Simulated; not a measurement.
# AlP (F-43m) under biaxial strain in the (001) plane, part 3 of 3

Aim: how do the optical modes of AlP (F-43m) shift and split under this strain?

DFT PBE, scalar-relativistic, plane waves, PAW; PAW set soft_1.

So far, mean high-frequency dielectric constant: step 4 (zone-centre response at rest) 8.12; step 6 (strain 4 %) 8.33.

The database entry behind the starting cell differs from later determinations by our own check (0.1 to 0.3 % short, probably kX units), so it need not match the best structure at ambient conditions.

### Step 8. Modes of this member: biaxial strain of -4 % in the (001) plane

The zone-centre modes follow for biaxial strain of -4 % in the (001) plane, with the response to a field.

input.yaml

```yaml
crystal:
  lattice:
    - [0.0, 2.6434353958, 2.8569916895]
    - [2.6434353958, 0.0, 2.8569916895]
    - [2.6434353958, 2.6434353958, 0.0]
  atoms:
    - { symbol: Al, position: [0.0, 0.0, 0.0] }
    - { symbol: P, position: [0.75, 0.75, 0.75] }
kpoints:
  mp_grid: { grid: [12, 12, 12] }
hamiltonian:
  xc: pbe
  pseudopotentials: { kind: paw, paw: { folder: soft_1 } }
scf:
  occupations: { method: fixed }
output:
  eigenvalues: true
phonons:
  method: dfpt
  dielectric: true
  rigid_motions: translations
```

Launch:

```bash
> dft run input.yaml --threads 4 --pin off --max-ram 10240MiB --backend cpu --events-out ev --progress --plain --runs-dir out
```

Numbers of over 12 decimals in the logs are rounded to 6 here.

What it wrote:

```text
[...]
Crystal: 2 atoms, lattice volume = 39.928 Å³
Basis set: ecut = 420 eV, 781 PW (Γ), exchange–correlation on 54×54×54 points (8 copies of the dense FFT grid, shifted against one another)
Bands: 8, of which v1, the nominal top of the filled ones, is band 4 counted from 1 (3 counted from 0)
Symmetry: 8 space group operations
k-points: 868 of 1728 (irreducible under 1 space group operation, time reversal used)
[...]
optical modes at Γ + LO–TO along q̂ = [1.0000, 0.0000, 0.0000]:
      ω (cm⁻¹)  modes    IR ((D/Å)²/amu)
[...]
optical modes at Γ + LO–TO along q̂ = [0.0000, 1.0000, 0.0000]:
      ω (cm⁻¹)  modes    IR ((D/Å)²/amu)
[...]
455.26      1             9.4651
        493.65      1             7.3302
  optical modes at Γ + LO–TO along q̂ = [0.0000, 0.0000, 1.0000]:
      ω (cm⁻¹)  modes    IR ((D/Å)²/amu)
        441.44      2            14.6604
        516.77      1             9.4651
[key lines of the parts left out:]
SCF converged after 8 iterations
Free energy (F): -1294.388475 eV
Fermi energy:    5.372236 eV
```

The job ended after 58 s (4 threads of Arm Neoverse V1, shared host; peak memory 1.1 GiB).

Numbers from this step:

```yaml
sum_rule_residual_before_enforcement: 6.58e-5 eV/Å²
miss_of_the_charge_sum_rule: 6.71e-4 e
estimated_error_of_the_dielectric_tensor: 0.02260
estimated_error_of_the_born_charges: 0.008627 e
highest_optical_mode_at_the_zone_centre_no_lo_to_term: 455.3 cm⁻¹
lowest_optical_zone_centre_mode: 441.4 cm⁻¹
mean_high_frequency_dielectric_constant: 8.166
largest_born_charge_third_of_the_trace: 2.238 e
mean_static_dielectric_constant: 10.32
top_of_the_zone_centre_spectrum_with_the_field: 516.8 cm⁻¹
```

Without the LO-TO term. Patterns of degenerate modes are one choice out of their space. Modes at Γ, with each element's share of the kinetic energy:

```
mode  frequency (cm⁻¹)  symmetry  Al %  P %
   1               0.0  acoustic    47   53
   2               0.0  acoustic    47   53
   3               0.0  acoustic    47   53
   4             441.4         E    53   47
   5             441.4         E    53   47
   6             455.3        B2    53   47
```

Transverse modes. Lines of the infrared spectrum (strongest = 100):

```
position (cm⁻¹)  label  relative intensity
            441      E                 100
            455     B2                  65
```

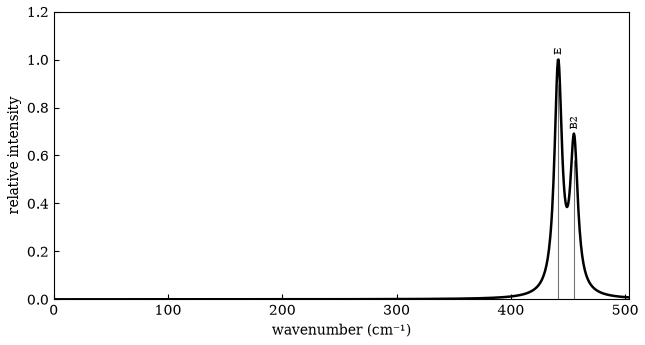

The infrared spectrum, broadened with Lorentzians of width 8 cm⁻¹; bars mark the lines.

Without the LO-TO term the lowest optical mode is real, 441 cm⁻¹, and the highest lies at 455.3 cm⁻¹.

### Step 9. All members side by side

The members are set side by side, also those not shown above.

Stress is positive in compression; energies are extrapolated to zero smearing, and E0 is that at rest; the axis is the normal of the plane; the edges not held and the atoms are relaxed in each cell. State of the crystal along the series:

```
strain (%)  in-plane stress (GPa)  free strain along [001] (%)  E - E0 (meV/atom)  gap on mesh (eV)  ε∞ along the axis  ε∞ across the axis, mean  ε0 along the axis  ε0 across the axis, mean  largest Born charge in size, a third of the trace (e)  top mode with the field, highest of q along x, y and z (cm⁻¹)
        -4                  5.745                        3.756              28.69             1.272              8.456                      8.02               10.9                     10.03                                                  2.238                                                          516.8
        -3                  4.179                        2.842              15.83             1.367              8.348                     8.023              10.74                     10.08                                                  2.236                                                            508
        -2                  2.704                        1.912              6.903             1.458              8.255                     8.041               10.6                     10.16                                                  2.237                                                          499.3
        -1                  1.315                       0.9652              1.696             1.546              8.179                     8.073              10.48                     10.26                                                   2.24                                                          490.7
         0               0.005522                            0                  0             1.632              8.119                     8.119              10.38                     10.38                                                  2.245                                                          482.3
         1                 -1.231                      -0.9801              1.615             1.526              8.076                     8.181               10.3                     10.54                                                  2.252                                                          478.8
         2                 -2.392                       -1.989              6.348             1.425              8.049                     8.259              10.24                     10.73                                                  2.262                                                          475.1
         3                 -3.485                       -3.023              14.01              1.33               8.04                     8.355               10.2                     10.95                                                  2.274                                                          471.2
         4                 -4.514                       -4.082              24.42             1.241              8.049                      8.47              10.18                     11.21                                                  2.289                                                          467.1
```

Without the LO-TO term; optical modes are counted from below at rest and tracked from member to member by their patterns, and modes that stay within 0.3 cm⁻¹ of each other stand once; labels, where given, are those at rest; the edges not held and the atoms are relaxed in each cell. Optical modes along the series:

```
strain (%)  optical mode 1 T2, singlet (cm⁻¹)  optical mode 2 T2, doublet (cm⁻¹)
        -4                              455.3                              441.4
        -3                              447.9                              438.2
        -2                              440.6                              434.7
        -1                              433.5                              430.7
         0                              426.5                              426.5
         1                              419.6                              421.8
         2                              412.8                              416.9
         3                              406.2                              411.6
         4                              399.6                              406.1
```

Value and slope at zero strain of a cubic (a lower polynomial where under five rows exist) through the rows within 2 % of rest. Slopes at rest:

```
                      mode  frequency (cm⁻¹)  shift per percent of strain (cm⁻¹)  shift per GPa of compressive stress (cm⁻¹)
optical mode 1 T2, singlet             426.5                               -6.96                                        5.47
optical mode 2 T2, doublet             426.5                               -4.45                                         3.5
```

### Step 10. What came out

```json
{"members": "9", "highest optical mode at the zone centre (no LO-TO term), at rest": "426.5 cm⁻¹", "biaxial modulus in the (001) plane": "127 GPa", "optical mode 1 T2, singlet, shift per percent": "-6.96 cm⁻¹", "optical mode 2 T2, doublet, shift per percent": "-4.45 cm⁻¹"}
```

**Reading.** The stress changes by 1.27 GPa for each percent, a biaxial modulus of 127 GPa in the (001) plane. For each percent the free edge responds with -0.97 %. The strain lowers the symmetry: the level at 426.5 cm⁻¹ splits, into 455.3 and 441.4 cm⁻¹ at -4 %. The fastest shift in the table of slopes is -7.0 cm⁻¹ for each percent (optical mode 1 T2, singlet), or 5.5 cm⁻¹ for each GPa of compressive stress. For small strain, the measured shift of a line that Raman or infrared light can see, divided by its slope, estimates the stress, if the state of stress is of this kind. For infrared-active modes these slopes hold for the transverse lines; longitudinal ones carry the field and shift otherwise. These are harmonic frequencies at zero temperature: anharmonic shifts, linewidths and thermal expansion are left out. Only the zone centre was solved, so an instability at another wavevector cannot show here.

[Logs are printed without paths, hosts, clocks, repeated set-up lines and the standing remarks that a program may print on its own settings, such as how far it seeks lower states.]

[Hosts, paths, dates, database ids (printed as entryN), source tags and the programs' standing remarks are cut or masked in the printed files.]
